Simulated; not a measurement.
# KMgF3: convergence and level of theory in optics

How far do the settings move the optical read-outs of KMgF3?

Program: an electronic-structure code. Level of theory: DFT, PBE, plane-wave PAW, default files, scalar-relativistic, independent-particle optical response without local fields. Results are calculated unless marked as measured.

## Step 1: The starting structure

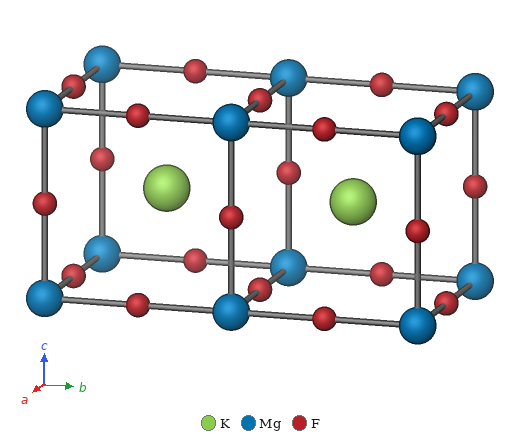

The cell as given, slightly off an axis (potassium green, magnesium blue, fluorine red). 1×2×1 cells are drawn. Some periodic images of atoms are drawn too.

## Step 2: Spectrum

The spectrum is a sum over vertical transitions between filled and empty bands at the fixed density, so many empty bands are needed.

input.yaml

```yaml
crystal:
  lattice:
    - [3.9859, 0.0, 0.0]
    - [0.0, 3.9859, 0.0]
    - [0.0, 0.0, 3.9859]
  atoms:
    - { symbol: K, position: [0.5, 0.5, 0.5] }
    - { symbol: Mg, position: [0.0, 0.0, 0.0] }
    - { symbol: F, position: [0.0, 0.0, 0.5] }
    - { symbol: F, position: [0.0, 0.5, 0.0] }
    - { symbol: F, position: [0.5, 0.0, 0.0] }
kpoints:
  mp_grid: { grid: [6, 6, 6] }
scf:
  occupations: { method: fixed }
hamiltonian:
  xc: pbe
  pseudopotentials: { kind: paw }
output:
  optics:
    e_range: [0, 40]
    de: 0.05
    sigma: 0.15
    nscf_kmesh: { grid: [6, 6, 6] }
    bands: auto
```

Command:

```console
> dft run input.yaml --threads 2 --pin off --max-ram 5120MiB --backend cpu --events-out ev --progress --plain --runs-dir out
```

Numbers of over 12 decimals in the logs are rounded to 6 here.

The log of the run:

```text
[...]
Crystal: 5 atoms, lattice volume = 63.326 Å³
Basis set: ecut = 420 eV, 1237 PW (Γ)
Bands: 25, of which v1, the nominal top of the filled ones, is band 20 counted from 1 (19 counted from 0)
[...]
Space group: Pm-3m (ITA 221), of the structure as read, at distance tolerance 4.0e-5 Å
k-points: 20 of 216
[...]
preconditioner: auto → Resta (q_TF=auto, 2.527 Å⁻¹)  ε∞=2.9  [insulator: Δε(μ)=7.328 eV  Ē_g=19.232 eV  n_scr=18 (ndim 8)  ℏωp=26.4 eV  f_vac=0.032  ε∞_Penn≈2.9]
[...]
SCF 1 converged in 9 iterations: F = -5894.700264 eV  dr2 = 2.03e-12
[...]
SCF converged after 9 iterations
Free energy (F): -5894.700264 eV
[...]
Fermi energy:    2.851695 eV
[...]
(head of the table of spectra)
# eps_inf(xx yy zz) = 2.170403 2.170403 2.170403
# eps_inf_bands = all
# eps_inf_summed_bands(xx yy zz) = 2.143978 2.143978 2.143978
# eps_inf_completed(xx yy zz) = 2.170403 2.170403 2.170403
# k_sum = mesh_cells
# eps2_relative_error = 0.0004
# eps_inf_relative_error = 0.0038
# f_sum_n_eff(xx yy zz) = 24.681039 24.681039 24.681039 of n_electrons = 40.000000
# f_sum_n_eff_momentum_only(xx yy zz) = 19.442543 19.442543 19.442543
# n_bands = 89
# n_bands_set_by = photon_energy
# valid_up_to_ev = 56.381865
# evaluated_top_ev = 131.550000
# all_electron_strengths = true
# band_completion = completed
# lanczos_steps = 5
# wanted_up_to_ev = 38.365516
# change_inside_cells = 0.0002 (estimated)
```

Wall time 24 s (2 threads of Intel Xeon Platinum 8259CL at 2.50GHz (Skylake/Cascade Lake), shared host); peak memory 0.85 GiB.

Read-outs, printed or worked out from the files:

| Property | Result |
| --- | --- |
| electronic dielectric constant ε∞, mean over x, y and z (by symmetry where fewer were run) | 2.170 |
| absorption onset, first axis (α over 10⁴ cm⁻¹, or the direct gap if that lies higher) | 7.655 eV |
| main peak of Im epsilon, first axis | 21.78 eV |
| centre of weight of the strongest loss peak in the window | 25.87 eV |
| least direct gap on the mesh | 7.655 eV |
| bands summed | 89 |
| spectra valid up to | 56.3819 eV |
| program's estimate of the k-sum error in Im epsilon | 0.04 % |
| electrons in the f-sum | 24.68 |

The Im ε, any direction has structure finer than the step of the table below, so its rows give means over 2.5 eV, whole bins alone (the curve runs from 0 to 40 eV). Peaks (eV: height): 11.50: 2.78, 13.00: 1.63, 16.30: 1.88, 17.80: 2.02, 20.00: 3.22, 21.80: 4.83, 23.40: 1.89.

The Im ε, any direction by photon energy; means over each step:

| photon energy (eV) | Im ε, any direction |
| --- | --- |
| 5.0 | 0 |
| 7.5 | 0.161 |
| 10.0 | 1.07 |
| 12.5 | 1.57 |
| 15.0 | 0.838 |
| 17.5 | 1.40 |
| 20.0 | 2.40 |
| 22.5 | 2.08 |
| 25.0 | 0.728 |
| 27.5 | 0.460 |
| 30.0 | 0.481 |
| 32.5 | 0.248 |
| 35.0 | 0.199 |
| 37.5 | 0.195 |

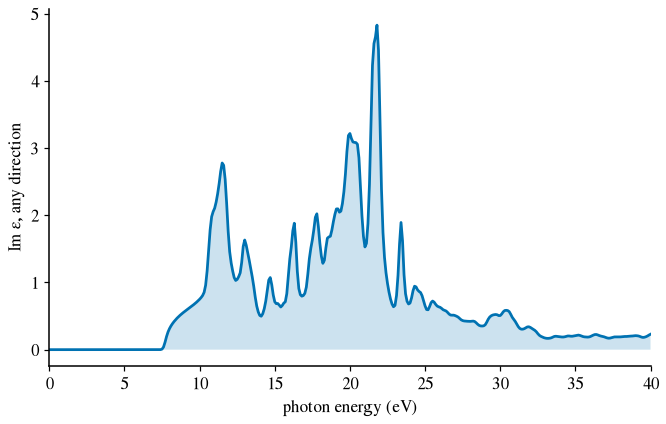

Im ε, any direction, plotted against photon energy.

## Step 3: Strain, x -2.0 %

Deforming the cell changes overlaps and with them gaps and oscillator strengths.

Changes to input.yaml since step 2:

```diff
@@ -2,3 +2,3 @@
   lattice:
-    - [3.9859, 0.0, 0.0]
+    - [3.906182, 0.0, 0.0]
     - [0.0, 3.9859, 0.0]
```

The log of the run:

```text
[...]
Crystal: 5 atoms, lattice volume = 62.059 Å³
Basis set: ecut = 420 eV, 1229 PW (Γ)
Bands: 25, of which v1, the nominal top of the filled ones, is band 20 counted from 1 (19 counted from 0)
[...]
k-points: 40 of 216
[...]
SCF 1 converged in 9 iterations: F = -5894.657458 eV  dr2 = 1.07e-12
[...]
SCF converged after 9 iterations
Free energy (F): -5894.657458 eV
[...]
Fermi energy:    3.051712 eV
[...]
(head of the table of spectra)
# eps_inf(xx yy zz) = 2.176939 2.183161 2.183161
# eps_inf_bands = all
# eps_inf_summed_bands(xx yy zz) = 2.150768 2.156957 2.156957
# eps_inf_completed(xx yy zz) = 2.176939 2.183161 2.183161
# k_sum = mesh_cells
# eps2_relative_error = 0.0003
# eps_inf_relative_error = 0.0038
# f_sum_n_eff(xx yy zz) = 24.843716 24.825166 24.825166 of n_electrons = 40.000000
# f_sum_n_eff_momentum_only(xx yy zz) = 19.483705 19.492986 19.492986
# n_bands = 89
# n_bands_set_by = photon_energy
# valid_up_to_ev = 56.945130
# evaluated_top_ev = 132.300000
# all_electron_strengths = true
# band_completion = completed
# lanczos_steps = 5
# wanted_up_to_ev = 38.755024
# change_inside_cells = 0.0002 (estimated)
```

Wall time 59 s (2 threads); peak memory 1.1 GiB.

Read-outs, printed or worked out from the files:

| Item | Value |
| --- | --- |
| electronic dielectric constant ε∞, mean over x, y and z (by symmetry where fewer were run) | 2.181 |
| absorption onset, first axis (α over 10⁴ cm⁻¹, or the direct gap if that lies higher) | 7.807 eV |
| main peak of Im epsilon, first axis | 21.85 eV |
| centre of weight of the strongest loss peak in the window | 26.10 eV |
| least direct gap on the mesh | 7.807 eV |
| spectra valid up to | 56.9451 eV |
| program's estimate of the k-sum error in Im epsilon | 0.03 % |
| electrons in the f-sum | 24.84 |

The atoms keep their fractional positions in the strained cell; they aren't relaxed.

ε∞ goes from 2.17 to 2.18, the least direct gap goes from 7.65 to 7.81 eV, the onset goes from 7.65 to 7.81 eV and the main peak goes from 21.8 to 21.9 eV, at 2.5 times the base run's time.

## Step 4: Bands of the ground state alone

Transitions reach only as high as the empty bands summed, and the bands left out also lower the static response.

Changes to input.yaml since step 3:

```diff
@@ -2,3 +2,3 @@
   lattice:
-    - [3.906182, 0.0, 0.0]
+    - [3.9859, 0.0, 0.0]
     - [0.0, 3.9859, 0.0]
@@ -15,2 +15,3 @@
   occupations: { method: fixed }
+  n_extra_bands: 17
 hamiltonian:
@@ -24,2 +25,2 @@
     nscf_kmesh: { grid: [6, 6, 6] }
-    bands: auto
+    bands: scf
```

The log of the run:

```text
[...]
Crystal: 5 atoms, lattice volume = 63.326 Å³
Basis set: ecut = 420 eV, 1237 PW (Γ)
Bands: 37, of which v1, the nominal top of the filled ones, is band 20 counted from 1 (19 counted from 0)
[...]
k-points: 20 of 216
[...]
SCF 1 converged in 10 iterations: F = -5894.700264 eV  dr2 = 1.34e-13
[...]
SCF converged after 10 iterations
Free energy (F): -5894.700264 eV
[...]
Fermi energy:    2.851694 eV
[...]
(head of the table of spectra)
# eps_inf(xx yy zz) = 2.007080 2.007080 2.007080
# eps_inf_bands = summed_by_request
# eps_inf_summed_bands(xx yy zz) = 2.007080 2.007080 2.007080
# k_sum = mesh_cells
# eps2_relative_error = 0.0010
# eps_inf_relative_error = 0.0037
# f_sum_n_eff(xx yy zz) = 14.047620 14.047620 14.047620 of n_electrons = 40.000000
# f_sum_n_eff_momentum_only(xx yy zz) = 13.827755 13.827755 13.827755
# n_bands = 37
# valid_up_to_ev = 22.305910
# loss_band_truncation_warned_of = loss_summed_bands_xx loss_summed_bands_yy loss_summed_bands_zz
# evaluated_top_ev = 96.800000
# all_electron_strengths = true
```

Elapsed: 11 s, on 2 threads; peak memory 0.63 GiB; 20 s of CPU time.

Read-outs, printed or worked out from the files:

| Property | Result |
| --- | --- |
| electronic dielectric constant ε∞, mean over x, y and z (by symmetry where fewer were run) | 2.007 |
| absorption onset, first axis (α over 10⁴ cm⁻¹, or the direct gap if that lies higher) | 7.655 eV |
| main peak of Im epsilon, first axis | 21.78 eV |
| least direct gap on the mesh | 7.655 eV |
| bands summed | 37 |
| spectra valid up to | 22.31 eV |
| program's estimate of the k-sum error in Im epsilon | 0.1 % |
| electrons in the f-sum | 14.05 |

The runs together. Im ε against photon energy; read off at these points:

| photon energy (eV) | base run | bands of the ground state alone |
| --- | --- | --- |
| 6.0 | 0 | 0 |
| 8.0 | 0.315 | 0.315 |
| 10.0 | 0.750 | 0.750 |
| 11.5 | 2.78 | 2.78 |
| 12.0 | 1.46 | 1.46 |
| 14.0 | 0.510 | 0.510 |
| 16.0 | 1.35 | 1.35 |
| 18.0 | 1.58 | 1.58 |
| 20.0 | 3.22 | 3.22 |
| 22.0 | 3.41 | 3.41 |
| 23.4 | 1.89 | - |
| 24.0 | 0.694 | - |
| 26.0 | 0.630 | - |
| 28.0 | 0.421 | - |
| 30.0 | 0.507 | - |
| 32.0 | 0.332 | - |
| 34.0 | 0.191 | - |
| 36.0 | 0.196 | - |
| 38.0 | 0.190 | - |
| 40.0 | 0.229 | - |

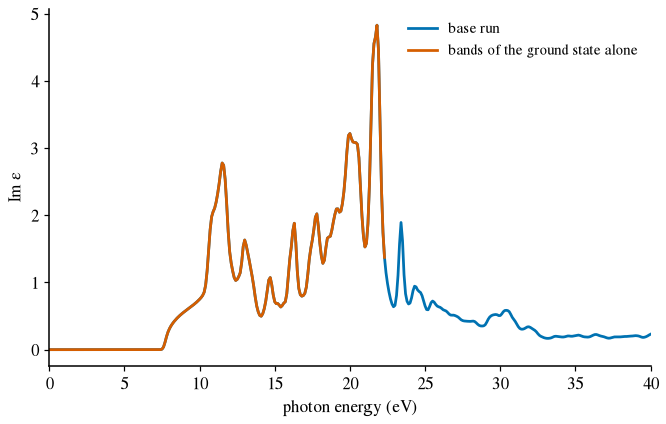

Im ε against photon energy.

ε∞ goes from 2.17 to 2.01, the least direct gap stays at 7.65 eV and the onset stays at 7.65 eV, in 44 % of the base run's time. This run lacks the estimate for the higher bands; the summed bands alone gave 2.14 in the other.

## Step 5: One more variant

In this try the input is made faulty on purpose, to show what that does.

Changes to input.yaml since step 4:

```diff
@@ -15,3 +15,3 @@
   occupations: { method: fixed }
-  n_extra_bands: 17
+  max_iter: 100
 hamiltonian:
@@ -25,2 +25,4 @@
     nscf_kmesh: { grid: [6, 6, 6] }
-    bands: scf
+    bands: auto
+basis:
+  ecutrho_ratio: 1
```

The log of the run:

```text
Warning: basis.ecutrho_ratio = 1 (ecutrho = 420 eV) is below the records' recommended 1680 eV
settings of this run that can trade accuracy for cost: basis.ecutrho_ratio < 4. Do not mix this run's numbers with those of runs without the same settings; the input reference describes each key
Warning: basis.ecutrho_ratio 1 (ecutrho = 420 eV, dense FFT grid 20×20×20): the grid does not resolve the core-correction charge of F (measure 0.16 e/Å^2.5); warned from 0.08. The energy and each atom's force then go with where the atoms sit on the grid: [figures from the program's tests cut] If this deck is also warned that a cutoff or its ratio is below what is recommended, mend that before anything below. First try basis.xc_grid, which is 1 on this run (the dense grid itself), where it is not refused (2, then 3). Above 1 the core-correction charge is laid on the exchange–correlation grid, and this warning is never given, whether or not the level is enough: [rest of the remark cut]
[...]
Crystal: 5 atoms, lattice volume = 63.326 Å³
Basis set: ecut = 420 eV, 1237 PW (Γ)
Bands: 25, of which v1, the nominal top of the filled ones, is band 20 counted from 1 (19 counted from 0)
Symmetry: 48 space group operations
[...]
k-points: 20 of 216
[...]
SCF iter   1: F=—  HF=-5895.614483 eV  |F-HF|=—  |Δ(HF+E_count)|=         —  Δρ=4.65e-3  dr2=6.20e-3  ethr=1.77e-3  ⟨swp⟩=4.5  Hψ=2128  notcnv=0  defer=32
[...]
SCF iter   8: F=-5895.615461 eV  HF=-5895.615461 eV  |F-HF|=3.64e-12  |Δ(HF+E_count)|=  2.90e-10  Δρ=1.05e-7  dr2=3.65e-12  ethr=1.00e-12  ⟨swp⟩=9.3  Hψ=2287  notcnv=0
SCF 1 converged in 8 iterations: F = -5895.615461 eV  dr2 = 3.65e-12
[...]
NSCF: frozen V_eff on 20 k-points
output.optics: what the bands over the 89 summed would add to eps1, eps2 and the energy-loss function is held between a lower and an upper bound (5 Lanczos steps). eps1, eps2 and their loss function (loss_summed_bands) are given on every row as the summed bands alone make them. Along an axis, on a row where the two bounds hold the loss function to about 1 % of the greater of itself and 0.5 % of |1/eps|, its cell (loss_completed) is given, with the completed eps1 and eps2 that it is formed of (a cell that is left empty reads nan in the table and null in the record). The two bounds hold it so along every axis on all 801 rows up to 40.000 eV. [rest of the remark cut]
SCF converged after 8 iterations
Free energy (F): -5895.615461 eV
[...]
Internal energy: -5895.615461 eV  (E = F + TS)
E sigma→0 (E₀):  -5895.615461 eV
Fermi energy:    2.835685 eV
[...]
--- Band table (eV; the first three rows and the last of 20) ---
  k-point 0: bands = [... 16 lower, 2.2147, 2.5159, 2.5159, 2.5159, 10.1964, 12.8849, 12.8849, 15.1371, ... 1 higher]
  k-point 1: bands = [... 16 lower, 2.1591, 2.2610, 2.4634, 2.4634, 10.6735, 13.1272, 13.1745, 15.2601, ... 1 higher]
  k-point 2: bands = [... 16 lower, 2.0427, 2.0427, 2.3609, 2.3609, 11.8377, 13.6394, 13.6515, 15.5442, ... 1 higher]
  k-point 19: bands = [... 16 lower, 1.7299, 2.8357, 2.8357, 2.8357, 13.3780, 13.3780, 13.3780, 16.8783, ... 1 higher]
[...]
```

Run time: 27 s. Hardware: 2 threads; peak memory 0.85 GiB; 52 s of CPU time.

The run finished. A setting was moved off its sound value on purpose, so it serves as a test and not as the result.

The fault put into the input: a density cutoff under four times the waves' (basis.ecutrho_ratio = 1).

The cure is to go back to the base run's input.

ε∞ goes from 2.17 to 2.16, the least direct gap goes from 7.65 to 7.68 eV, the onset goes from 7.65 to 7.68 eV and the main peak stays at 21.8 eV, at about the same cost.

The Im ε has structure finer than the step of the table below, so its rows give means over 2 eV, whole bins alone (the curve runs from 0 to 40 eV). Peaks (eV: height): sound run 11.5: 2.78, 13.0: 1.63, 16.3: 1.88, 17.8: 2.02, 20.0: 3.22, 21.8: 4.83, 23.4: 1.89; this run 11.5: 2.77, 13.1: 1.63, 16.3: 1.94, 17.8: 2.02, 20.0: 3.33, 21.8: 4.79, 23.4: 1.76.

The runs together. The Im ε by photon energy; means over each step:

| photon energy (eV) | sound run | this run |
| --- | --- | --- |
| 6 | 0 | 0 |
| 8 | 0.269 | 0.261 |
| 10 | 0.992 | 0.961 |
| 12 | 1.78 | 1.76 |
| 14 | 0.919 | 0.933 |
| 16 | 1.00 | 1.01 |
| 18 | 1.57 | 1.57 |
| 20 | 2.55 | 2.54 |
| 22 | 2.35 | 2.33 |
| 24 | 0.968 | 0.965 |
| 26 | 0.606 | 0.610 |
| 28 | 0.417 | 0.419 |
| 30 | 0.510 | 0.511 |
| 32 | 0.289 | 0.294 |
| 34 | 0.191 | 0.195 |
| 36 | 0.204 | 0.207 |
| 38 | 0.191 | 0.192 |

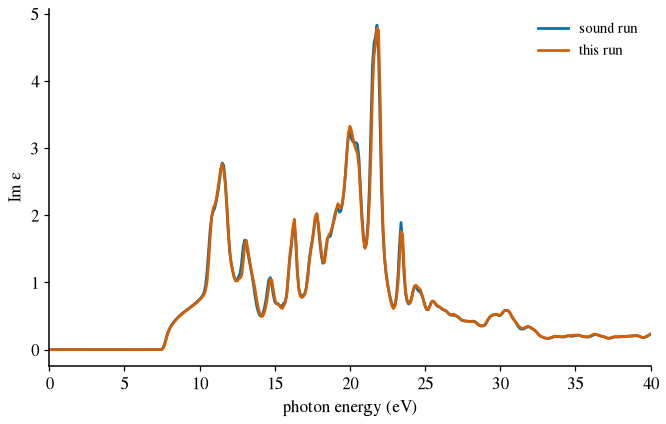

Im ε, plotted against photon energy.

## Step 6: All-electron LAPW

An all-electron basis checks the pseudopotential approximation; it sums at mesh points, without interpolation.

This step: DFT, PBE, all-electron LAPW, scalar-relativistic, independent-particle optical response without local fields.

input.yaml, the sections that differ from step 5:

```yaml
scf:
  occupations: { method: fixed }
hamiltonian:
  xc: pbe
  pseudopotentials: { kind: all_electron, lapw: {} }
output:
  optics:
    e_range: [0, 20]
    de: 0.05
    sigma: 0.15
    nscf_kmesh: { grid: [8, 8, 8] }
    bands: { spectra_wanted_up_to: 20 }
# crystal, kpoints: as in step 5
# basis: removed
```

The log of the run:

```text
[...]
Crystal: 5 atoms, lattice volume = 63.326 Å³
Basis set: ecut = 425.817678 eV, 1237 PW (Γ), exchange–correlation at level 2
Bands: 33, of which v1, the nominal top of the filled ones, is band 27 counted from 1 (26 counted from 0)
[...]
k-points: 20 of 216
[...]
SCF 1 converged in 11 iterations: F = -30000.374600 eV  dr2 = 6.84e-13
[...]
SCF converged after 11 iterations
Free energy (F): -30000.374600 eV
[...]
Fermi energy:    2.976789 eV
[...]
(head of the table of spectra)
# eps_inf(xx yy zz) = 2.110214 2.110214 2.110214
# eps_inf_bands = summed_not_served
# eps_inf_summed_bands(xx yy zz) = 2.110214 2.110214 2.110214
# eps_inf_relative_error = 0.0039
# f_sum_n_eff(xx yy zz) = 21.636275 21.636275 21.636275 of n_electrons = 54.000000
# n_bands = 66
# n_bands_set_by = photon_energy
# valid_up_to_ev = 38.221608
# evaluated_top_ev = 386.700000
```

It took 37 s on 2 threads; peak memory 0.61 GiB; 72 s of CPU time.

Read-outs, printed or worked out from the files:

| Property | Result |
| --- | --- |
| electronic dielectric constant ε∞, mean over x, y and z (by symmetry where fewer were run) | 2.110 |
| least direct gap on the mesh | 7.642 eV |
| bands summed | 66 |
| spectra valid up to | 38.22 eV |
| electrons in the f-sum | 21.64 |

The sum runs over mesh points 0.20 Å⁻¹ apart with no interpolation, so peaks are partly noise of the mesh and static values carry its error.

The runs together. Table of Im ε by photon energy; read off at these points:

| photon energy (eV) | base run | all-electron LAPW |
| --- | --- | --- |
| 6.0 | 0 | 0 |
| 8.0 | 0.315 | 0.362 |
| 10.0 | 0.750 | 0.900 |
| 11.5 | 2.78 | 2.79 |
| 12.0 | 1.46 | 1.34 |
| 14.0 | 0.510 | 0.444 |
| 16.0 | 1.35 | 1.37 |
| 18.0 | 1.58 | 1.49 |
| 20.0 | 3.22 | 3.41 |
| 22.0 | 3.41 | - |
| 23.4 | 1.89 | - |
| 24.0 | 0.694 | - |
| 26.0 | 0.630 | - |
| 28.0 | 0.421 | - |
| 30.0 | 0.507 | - |
| 32.0 | 0.332 | - |
| 34.0 | 0.191 | - |
| 36.0 | 0.196 | - |
| 38.0 | 0.190 | - |
| 40.0 | 0.229 | - |

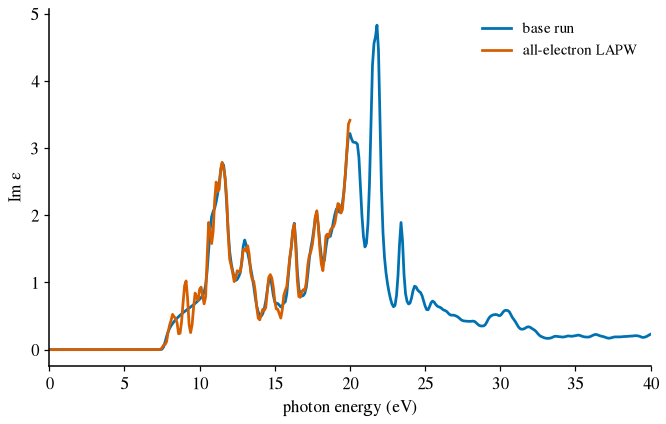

Im ε against photon energy.

ε∞ goes from 2.17 to 2.11 and the least direct gap hardly moves (7.655 to 7.642 eV), at 1.6 times the base run's time. This run lacks the estimate for the higher bands; the summed bands alone gave 2.14 in the other. Part of this change is the error of a sum at mesh points without interpolation, not the method.

(Part 1 of 2 ends here.)

[Logs are printed without paths, hosts, clocks, repeated set-up lines and the standing remarks that a program may print on its own settings, such as how far it seeks lower states.]

[Hosts, paths, dates, database ids (printed as entryN), source tags and the programs' standing remarks are cut or masked in the printed files.]
